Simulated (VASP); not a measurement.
**Cu16CO: geometry relaxation (part 1 of 7)**

- system: Cu16CO (slab, 18 atoms in the cell)
- method: Kohn-Sham DFT of a periodic cell, PBE with D3(BJ), VASP PAW PBE potentials, recommended, no spin polarisation (VASP 6.6.1)

The structure derives from an entry of the Crystallography Open Database.

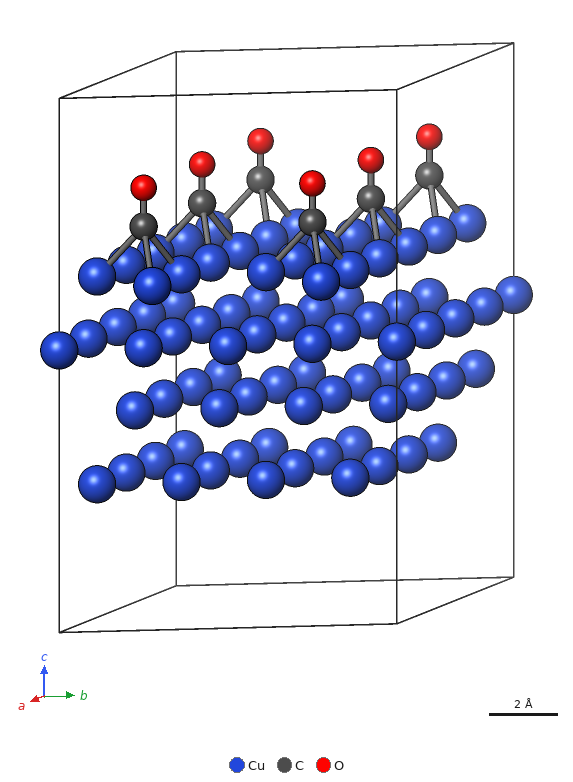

Figure 1. The input geometry (ball-and-stick view of the 2 × 2 repeat of the cell, with the vacuum cut short, seen slightly off an axis). An atom can appear more than once, as a periodic image.

INCAR
```
PREC = Normal
ENCUT = 450
EDIFF = 1E-6
ISMEAR = 1
SIGMA = 0.1
LREAL = Auto
LASPH = T
NELM = 80
ALGO = Normal
ISIF = 2
LWAVE = F
LCHARG = F
LDIPOL = T
IDIPOL = 3
DIPOL = 0.5 0.5 0.462
GGA = PE
IVDW = 12
IBRION = 2
NSW = 90
EDIFFG = -0.03
KPAR = 4
```

KPOINTS
```
Automatic mesh
0
Gamma
  6 6 1
```

POSCAR
```
Cu16CO
1.0
    5.0471613300      0.0000000000      0.0000000000
   -2.5235806600      4.3709699300      0.0000000000
    0.0000000000      0.0000000000     26.3314849500
Cu C O
16 1 1
Selective dynamics
Direct
    0.3333333300      0.1666666700      0.3228074700  F F F
    0.3333333300      0.6666666700      0.3228074700  F F F
    0.8333333300      0.1666666700      0.3228074700  F F F
    0.8333333300      0.6666666700      0.3228074700  F F F
    0.6666666700      0.3333333300      0.4010596100  F F F
    0.6666666700      0.8333333300      0.4010596100  F F F
    0.1666666700      0.3333333300      0.4010596100  F F F
    0.1666666700      0.8333333300      0.4010596100  F F F
    0.0000000000      0.5000000000      0.4793117400  T T T
    0.0000000000      0.0000000000      0.4793117400  T T T
    0.5000000000      0.5000000000      0.4793117400  T T T
    0.5000000000      0.0000000000      0.4793117400  T T T
    0.3333333300      0.6666666700      0.5575638800  T T T
    0.3333333300      0.1666666700      0.5575638800  T T T
    0.8333333300      0.6666666700      0.5575638800  T T T
    0.8333333300      0.1666666700      0.5575638800  T T T
    0.0000000000      0.5000000000      0.6168085500  T T T
    0.0000000000      0.5000000000      0.6604825000  T T T
```

Machine: 4 threads of AMD EPYC (Zen 5), 176 GiB of memory available, shared host.

Command:
```bash
cat potpaw_PBE.64/Cu/POTCAR potpaw_PBE.64/C/POTCAR potpaw_PBE.64/O/POTCAR > POTCAR
mpirun -np 4 vasp_std > vasp.out
```

OSZICAR
```
N       E                     dE             d eps       ncg     rms          rms(c)
DAV:   1     0.177466237061E+04    0.17747E+04   -0.73499E+04  1554   0.185E+03
DAV:   2     0.200500970971E+03   -0.15742E+04   -0.15222E+04  1554   0.436E+02
DAV:   3    -0.527074754776E+02   -0.25321E+03   -0.23752E+03  1994   0.218E+02
DAV:   4    -0.854179037282E+02   -0.32710E+02   -0.30729E+02  2364   0.804E+01
DAV:   5    -0.873536875773E+02   -0.19358E+01   -0.18497E+01  2292   0.211E+01    0.339E+01
DAV:   6    -0.835213376597E+02    0.38323E+01   -0.20019E+02  1854   0.156E+02    0.211E+01
DAV:   7    -0.732488480788E+02    0.10272E+02   -0.62186E+01  2004   0.156E+02    0.118E+01
DAV:   8    -0.715815844303E+02    0.16673E+01   -0.41812E+01  2349   0.100E+02    0.537E+00
DAV:   9    -0.712549918432E+02    0.32659E+00   -0.99717E+00  2238   0.467E+01    0.271E+00
DAV:  10    -0.714554013727E+02   -0.20041E+00   -0.39239E+00  2288   0.352E+01    0.369E+00
DAV:  11    -0.714369334456E+02    0.18468E-01   -0.17594E+00  1780   0.251E+01    0.231E+00
DAV:  12    -0.713698690175E+02    0.67064E-01   -0.41905E-01  2245   0.963E+00    0.865E-01
DAV:  13    -0.713662659856E+02    0.36030E-02   -0.16882E-01  1996   0.639E+00    0.513E-01
DAV:  14    -0.713692990374E+02   -0.30331E-02   -0.94705E-02  1828   0.407E+00    0.317E-01
DAV:  15    -0.713697072126E+02   -0.40818E-03   -0.32914E-02  2060   0.211E+00    0.358E-01
DAV:  16    -0.713662729826E+02    0.34342E-02   -0.20369E-02  1868   0.191E+00    0.129E-01
DAV:  17    -0.713660965063E+02    0.17648E-03   -0.38466E-03  2076   0.109E+00    0.653E-02
DAV:  18    -0.713661175510E+02   -0.21045E-04   -0.10596E-03  2188   0.555E-01    0.552E-02
DAV:  19    -0.713661715863E+02   -0.54035E-04   -0.44178E-04  1860   0.375E-01    0.466E-02
DAV:  20    -0.713663188397E+02   -0.14725E-03   -0.37216E-04  1737   0.383E-01    0.165E-02
DAV:  21    -0.713664580184E+02   -0.13918E-03   -0.13080E-04  1925   0.147E-01    0.213E-02
DAV:  22    -0.713665202418E+02   -0.62223E-04   -0.32224E-05  1768   0.876E-02    0.131E-02
DAV:  23    -0.713666147497E+02   -0.94508E-04   -0.29524E-05  1844   0.816E-02    0.934E-03
DAV:  24    -0.713667396612E+02   -0.12491E-03   -0.31317E-05  1839   0.685E-02    0.158E-02
DAV:  25    -0.713667911125E+02   -0.51451E-04   -0.14263E-05  1798   0.566E-02    0.619E-03
DAV:  26    -0.713668245177E+02   -0.33405E-04   -0.57359E-06  1510   0.337E-02    0.332E-03
DAV:  27    -0.713668565463E+02   -0.32029E-04   -0.40910E-06  1456   0.232E-02    0.400E-03
DAV:  28    -0.713668686649E+02   -0.12119E-04   -0.12125E-06  1132   0.182E-02    0.237E-03
DAV:  29    -0.713668836658E+02   -0.15001E-04   -0.78386E-07  1057   0.656E-03    0.187E-03
DAV:  30    -0.713668874709E+02   -0.38051E-05   -0.57798E-07  1078   0.952E-03    0.821E-04
DAV:  31    -0.713668885811E+02   -0.11102E-05   -0.34296E-07  1044   0.393E-03    0.905E-04
DAV:  32    -0.713668891318E+02   -0.55063E-06   -0.20101E-07  1015   0.432E-03
   1 F= -.78786231E+02 E0= -.78788492E+02  d E =-.787862E+02
       N       E                     dE             d eps       ncg     rms          rms(c)
DAV:   1    -0.700518958387E+02    0.13150E+01   -0.14046E+02  1554   0.263E+01    0.363E+00
DAV:   2    -0.717532220731E+02   -0.17013E+01   -0.18126E+01  2920   0.494E+01    0.612E+00
DAV:   3    -0.702702768457E+02    0.14829E+01   -0.10371E+01  2780   0.576E+01    0.282E+00
DAV:   4    -0.702281122145E+02    0.42165E-01   -0.19249E+00  2668   0.293E+01    0.188E+00
DAV:   5    -0.701681815454E+02    0.59931E-01   -0.10408E+00  2892   0.172E+01    0.903E-01
DAV:   6    -0.701619082868E+02    0.62733E-02   -0.29574E-01  2442   0.887E+00    0.650E-01
DAV:   7    -0.701602961176E+02    0.16122E-02   -0.62397E-02  1825   0.678E+00    0.323E-01
DAV:   8    -0.701625850759E+02   -0.22890E-02   -0.24658E-02  1812   0.263E+00    0.159E-01
DAV:   9    -0.701636399511E+02   -0.10549E-02   -0.48565E-03  1817   0.121E+00    0.996E-02
DAV:  10    -0.701647134604E+02   -0.10735E-02   -0.30633E-03  1886   0.108E+00    0.879E-02
DAV:  11    -0.701649600834E+02   -0.24662E-03   -0.87331E-04  1861   0.537E-01    0.528E-02
DAV:  12    -0.701651556279E+02   -0.19554E-03   -0.39571E-04  2184   0.333E-01    0.298E-02
DAV:  13    -0.701653634024E+02   -0.20777E-03   -0.17619E-04  2223   0.193E-01    0.162E-02
DAV:  14    -0.701656652341E+02   -0.30183E-03   -0.14783E-04  1738   0.133E-01    0.176E-02
DAV:  15    -0.701658030285E+02   -0.13779E-03   -0.43488E-05  2263   0.864E-02    0.115E-02
DAV:  16    -0.701658811496E+02   -0.78121E-04   -0.19853E-05  2105   0.739E-02    0.830E-03
DAV:  17    -0.701659498396E+02   -0.68690E-04   -0.19544E-05  1945   0.416E-02    0.781E-03
DAV:  18    -0.701659837699E+02   -0.33930E-04   -0.83526E-06  1745   0.320E-02    0.576E-03
DAV:  19    -0.701659940794E+02   -0.10309E-04   -0.15845E-06  1159   0.219E-02    0.440E-03
DAV:  20    -0.701660036620E+02   -0.95826E-05   -0.99619E-07  1009   0.167E-02    0.277E-03
DAV:  21    -0.701660143166E+02   -0.10655E-04   -0.14603E-06  1112   0.947E-03    0.301E-03
DAV:  22    -0.701660174393E+02   -0.31227E-05   -0.58191E-07  1038   0.113E-02    0.225E-03
DAV:  23    -0.701660200948E+02   -0.26555E-05   -0.35601E-07   976   0.816E-03    0.137E-03
DAV:  24    -0.701660218571E+02   -0.17623E-05   -0.33577E-07   957   0.623E-03    0.569E-04
DAV:  25    -0.701660228719E+02   -0.10148E-05   -0.42380E-07   939   0.410E-03    0.652E-04
DAV:  26    -0.701660231878E+02   -0.31586E-06   -0.13670E-07   984   0.426E-03
   2 F= -.77574555E+02 E0= -.77577375E+02  d E =0.121168E+01
       N       E                     dE             d eps       ncg     rms          rms(c)
DAV:   1    -0.709367560927E+02   -0.77073E+00   -0.10152E+02  1589   0.286E+01    0.297E+00
DAV:   2    -0.718254307775E+02   -0.88867E+00   -0.97152E+00  2649   0.240E+01    0.370E+00
DAV:   3    -0.716922098876E+02    0.13322E+00   -0.69492E+00  2628   0.415E+01    0.299E+00
DAV:   4    -0.714676816250E+02    0.22453E+00   -0.24846E+00  2028   0.290E+01    0.155E+00
DAV:   5    -0.714276922932E+02    0.39989E-01   -0.19004E-01  2510   0.794E+00    0.911E-01
DAV:   6    -0.714090728428E+02    0.18619E-01   -0.16392E-01  1876   0.103E+01    0.585E-01
DAV:   7    -0.714033679850E+02    0.57049E-02   -0.47604E-02  2054   0.507E+00    0.194E-01
DAV:   8    -0.714047970317E+02   -0.14290E-02   -0.26572E-02  1780   0.262E+00    0.206E-01
DAV:   9    -0.714049255625E+02   -0.12853E-03   -0.61350E-03  1828   0.135E+00    0.152E-01
DAV:  10    -0.714045091595E+02    0.41640E-03   -0.35579E-03  1860   0.129E+00    0.641E-02
DAV:  11    -0.714043969454E+02    0.11221E-03   -0.11544E-03  2092   0.363E-01    0.446E-02
DAV:  12    -0.714044364029E+02   -0.39458E-04   -0.55357E-04  1756   0.379E-01    0.428E-02
DAV:  13    -0.714045147346E+02   -0.78332E-04   -0.16680E-04  1822   0.236E-01    0.420E-02
DAV:  14    -0.714045968542E+02   -0.82120E-04   -0.92355E-05  1845   0.213E-01    0.186E-02
DAV:  15    -0.714048202469E+02   -0.22339E-03   -0.67528E-05  2283   0.104E-01    0.101E-02
DAV:  16    -0.714048875555E+02   -0.67309E-04   -0.13830E-05  1782   0.702E-02    0.101E-02
DAV:  17    -0.714050281960E+02   -0.14064E-03   -0.15144E-05  2087   0.527E-02    0.978E-03
DAV:  18    -0.714050612040E+02   -0.33008E-04   -0.45966E-06  1492   0.408E-02    0.557E-03
DAV:  19    -0.714050820668E+02   -0.20863E-04   -0.19231E-06  1188   0.202E-02    0.476E-03
DAV:  20    -0.714051263512E+02   -0.44284E-04   -0.18828E-06  1158   0.145E-02    0.434E-03
DAV:  21    -0.714051434044E+02   -0.17053E-04   -0.10891E-06  1165   0.119E-02    0.356E-03
DAV:  22    -0.714051490404E+02   -0.56360E-05   -0.43109E-07  1012   0.882E-03    0.267E-03
DAV:  23    -0.714051566456E+02   -0.76052E-05   -0.36216E-07   986   0.985E-03    0.134E-03
DAV:  24    -0.714051620114E+02   -0.53658E-05   -0.54919E-07  1031   0.493E-03    0.768E-04
DAV:  25    -0.714051636403E+02   -0.16289E-05   -0.39953E-07  1001   0.527E-03    0.114E-03
DAV:  26    -0.714051644567E+02   -0.81642E-06   -0.11491E-07  1037   0.565E-03
   3 F= -.78821785E+02 E0= -.78824258E+02  d E =-.355543E-01
       N       E                     dE             d eps       ncg     rms          rms(c)
DAV:   1    -0.714053168090E+02   -0.15317E-03   -0.18288E-02  1589   0.310E-01    0.508E-02
DAV:   2    -0.714054095720E+02   -0.92763E-04   -0.13260E-03  2692   0.301E-01    0.431E-02
DAV:   3    -0.714054455618E+02   -0.35990E-04   -0.20143E-03  2402   0.747E-01    0.520E-02
DAV:   4    -0.714053514814E+02    0.94080E-04   -0.79139E-04  1941   0.554E-01    0.183E-02
DAV:   5    -0.714053457630E+02    0.57184E-05   -0.28521E-05  2253   0.851E-02    0.680E-03
DAV:   6    -0.714053451463E+02    0.61669E-06   -0.12391E-05  1862   0.737E-02    0.458E-03
DAV:   7    -0.714053449620E+02    0.18426E-06   -0.24914E-06  1044   0.359E-02
   4 F= -.78822188E+02 E0= -.78824642E+02  d E =-.359574E-01
       N       E                     dE             d eps       ncg     rms          rms(c)
DAV:   1    -0.714053021641E+02    0.42982E-04   -0.78009E-04  1864   0.720E-02    0.105E-02
DAV:   2    -0.714053047063E+02   -0.25422E-05   -0.41890E-05  2212   0.399E-02    0.759E-03
DAV:   3    -0.714053067114E+02   -0.20051E-05   -0.41888E-05  1254   0.101E-01    0.924E-03
DAV:   4    -0.714053043908E+02    0.23206E-05   -0.51756E-05  1180   0.132E-01    0.585E-03
DAV:   5    -0.714053035842E+02    0.80667E-06   -0.62847E-06  1071   0.545E-02
   5 F= -.78822193E+02 E0= -.78824643E+02  d E =-.359623E-01
       N       E                     dE             d eps       ncg     rms          rms(c)
DAV:   1    -0.714223853724E+02   -0.17081E-01   -0.56400E+00  1603   0.778E+00    0.323E-01
DAV:   2    -0.714337667417E+02   -0.11381E-01   -0.12756E-01  2373   0.269E+00    0.330E-01
DAV:   3    -0.714326205729E+02    0.11462E-02   -0.90359E-03  1791   0.164E+00    0.175E-01
DAV:   4    -0.714328003988E+02   -0.17983E-03   -0.49949E-03  1884   0.140E+00    0.150E-01
DAV:   5    -0.714332891902E+02   -0.48879E-03   -0.15636E-02  2020   0.230E+00    0.164E-01
DAV:   6    -0.714326170012E+02    0.67219E-03   -0.11483E-02  2724   0.180E+00    0.525E-02
DAV:   7    -0.714325549201E+02    0.62081E-04   -0.20246E-03  3013   0.626E-01    0.235E-02
DAV:   8    -0.714325471459E+02    0.77742E-05   -0.25469E-04  1973   0.279E-01    0.165E-02
DAV:   9    -0.714325496686E+02   -0.25227E-05   -0.86671E-05  1820   0.152E-01    0.125E-02
DAV:  10    -0.714325483966E+02    0.12720E-05   -0.27927E-05  1766   0.796E-02    0.441E-03
DAV:  11    -0.714325489103E+02   -0.51374E-06   -0.79028E-06  1741   0.396E-02
   6 F= -.78844766E+02 E0= -.78847320E+02  d E =-.225736E-01
       N       E                     dE             d eps       ncg     rms          rms(c)
DAV:   1    -0.714006260293E+02    0.31922E-01   -0.31000E+01  1603   0.185E+01    0.780E-01
DAV:   2    -0.714719910232E+02   -0.71365E-01   -0.78894E-01  2366   0.729E+00    0.827E-01
DAV:   3    -0.714641575425E+02    0.78335E-02   -0.49842E-02  1853   0.501E+00    0.413E-01
DAV:   4    -0.714651814354E+02   -0.10239E-02   -0.32343E-02  2293   0.302E+00    0.375E-01
DAV:   5    -0.714677611141E+02   -0.25797E-02   -0.10133E-01  2028   0.553E+00    0.382E-01
DAV:   6    -0.714629182121E+02    0.48429E-02   -0.43745E-02  2759   0.385E+00    0.962E-02
DAV:   7    -0.714630947009E+02   -0.17649E-03   -0.37886E-03  2636   0.122E+00    0.706E-02
DAV:   8    -0.714631079094E+02   -0.13208E-04   -0.13462E-03  1791   0.712E-01    0.419E-02
DAV:   9    -0.714631125498E+02   -0.46404E-05   -0.41144E-04  1773   0.274E-01    0.269E-02
DAV:  10    -0.714631055317E+02    0.70181E-05   -0.11069E-04  2125   0.184E-01    0.960E-03
DAV:  11    -0.714631096413E+02   -0.41096E-05   -0.35289E-05  2341   0.896E-02    0.592E-03
DAV:  12    -0.714631114937E+02   -0.18524E-05   -0.13491E-05  1664   0.677E-02    0.409E-03
DAV:  13    -0.714631126778E+02   -0.11841E-05   -0.16217E-06  1029   0.188E-02    0.212E-03
DAV:  14    -0.714631143386E+02   -0.16609E-05   -0.98082E-07  1015   0.173E-02    0.123E-03
DAV:  15    -0.714631149563E+02   -0.61772E-06   -0.39889E-07   973   0.776E-03
   7 F= -.78866743E+02 E0= -.78869320E+02  d E =-.445502E-01
       N       E                     dE             d eps       ncg     rms          rms(c)
DAV:   1    -0.714651268710E+02   -0.20125E-02   -0.15450E+00  1561   0.404E+00    0.212E-01
DAV:   2    -0.714687286892E+02   -0.36018E-02   -0.41310E-02  2431   0.144E+00    0.192E-01
DAV:   3    -0.714696465745E+02   -0.91789E-03   -0.38644E-02  1956   0.337E+00    0.240E-01
DAV:   4    -0.714679218140E+02    0.17248E-02   -0.14154E-02  1893   0.229E+00    0.855E-02
DAV:   5    -0.714680740089E+02   -0.15219E-03   -0.10669E-03  2364   0.415E-01    0.467E-02
DAV:   6    -0.714681149109E+02   -0.40902E-04   -0.58299E-04  1822   0.628E-01    0.415E-02
DAV:   7    -0.714680898459E+02    0.25065E-04   -0.13525E-04  1864   0.335E-01    0.100E-02
DAV:   8    -0.714680927899E+02   -0.29440E-05   -0.44506E-05  2517   0.116E-01    0.800E-03
DAV:   9    -0.714680926664E+02    0.12348E-06   -0.13173E-05  1670   0.725E-02    0.301E-03
DAV:  10    -0.714680932320E+02   -0.56559E-06   -0.39365E-06  1429   0.199E-02
   8 F= -.78870925E+02 E0= -.78873520E+02  d E =-.418225E-02
       N       E                     dE             d eps       ncg     rms          rms(c)
DAV:   1    -0.714678703544E+02    0.22231E-03   -0.13318E+00  1561   0.375E+00    0.197E-01
DAV:   2    -0.714709781799E+02   -0.31078E-02   -0.35532E-02  2431   0.134E+00    0.179E-01
DAV:   3    -0.714717661348E+02   -0.78795E-03   -0.33278E-02  1964   0.313E+00    0.222E-01
DAV:   4    -0.714702826316E+02    0.14835E-02   -0.12172E-02  1893   0.212E+00    0.794E-02
DAV:   5    -0.714704057855E+02   -0.12315E-03   -0.91621E-04  2364   0.385E-01    0.431E-02
DAV:   6    -0.714704412779E+02   -0.35492E-04   -0.49779E-04  1815   0.579E-01    0.382E-02
DAV:   7    -0.714704198308E+02    0.21447E-04   -0.11635E-04  1871   0.310E-01    0.925E-03
DAV:   8    -0.714704223102E+02   -0.24794E-05   -0.37685E-05  2510   0.107E-01    0.737E-03
DAV:   9    -0.714704221971E+02    0.11313E-06   -0.11106E-05  1669   0.671E-02    0.280E-03
DAV:  10    -0.714704226022E+02   -0.40511E-06   -0.31094E-06  1205   0.180E-02
   9 F= -.78872599E+02 E0= -.78875210E+02  d E =-.585558E-02
       N       E                     dE             d eps       ncg     rms          rms(c)
DAV:   1    -0.714704655564E+02   -0.43359E-04   -0.12016E-01  1568   0.113E+00    0.589E-02
DAV:   2    -0.714707477899E+02   -0.28223E-03   -0.32020E-03  2483   0.432E-01    0.547E-02
DAV:   3    -0.714708083892E+02   -0.60599E-04   -0.30282E-03  1991   0.944E-01    0.649E-02
DAV:   4    -0.714706826553E+02    0.12573E-03   -0.10758E-03  1880   0.631E-01    0.242E-02
DAV:   5    -0.714706937133E+02   -0.11058E-04   -0.81800E-05  2284   0.116E-01    0.128E-02
DAV:   6    -0.714706966898E+02   -0.29765E-05   -0.48912E-05  1791   0.165E-01    0.108E-02
DAV:   7    -0.714706952542E+02    0.14356E-05   -0.10551E-05  1661   0.917E-02    0.251E-03
DAV:   8    -0.714706954463E+02   -0.19210E-06   -0.28581E-06  1037   0.332E-02
  10 F= -.78872688E+02 E0= -.78875305E+02  d E =-.594495E-02
       N       E                     dE             d eps       ncg     rms          rms(c)
DAV:   1    -0.714660730499E+02    0.46222E-02   -0.74342E-01  1554   0.267E+00    0.180E-01
DAV:   2    -0.714679012216E+02   -0.18282E-02   -0.22166E-02  2342   0.877E-01    0.125E-01
DAV:   3    -0.714690937081E+02   -0.11925E-02   -0.19821E-02  1874   0.243E+00    0.199E-01
DAV:   4    -0.714676767511E+02    0.14170E-02   -0.14372E-02  1909   0.219E+00    0.702E-02
DAV:   5    -0.714675986427E+02    0.78108E-04   -0.51832E-04  2853   0.483E-01    0.321E-02
DAV:   6    -0.714675992452E+02   -0.60252E-06   -0.21587E-04  1847   0.259E-01    0.176E-02
DAV:   7    -0.714676016151E+02   -0.23699E-05   -0.74219E-05  1820   0.171E-01    0.105E-02
DAV:   8    -0.714676027378E+02   -0.11227E-05   -0.16914E-05  1884   0.893E-02    0.599E-03
DAV:   9    -0.714676041119E+02   -0.13741E-05   -0.53839E-06  1606   0.534E-02    0.375E-03
DAV:  10    -0.714676066569E+02   -0.25450E-05   -0.28473E-06  1070   0.289E-02    0.157E-03
DAV:  11    -0.714676086325E+02   -0.19756E-05   -0.18657E-06  1036   0.217E-02    0.213E-03
DAV:  12    -0.714676095327E+02   -0.90029E-06   -0.52640E-07   988   0.944E-03
  11 F= -.78870799E+02 E0= -.78873424E+02  d E =0.188953E-02
       N       E                     dE             d eps       ncg     rms          rms(c)
```

Cost: the PBE+D3(BJ) relaxation behind this (18 atoms in its input) needed 23 min of wall time on 4 MPI ranks of AMD EPYC 9R45 (Zen 5). The machine was shared with other jobs, which can slow a run.
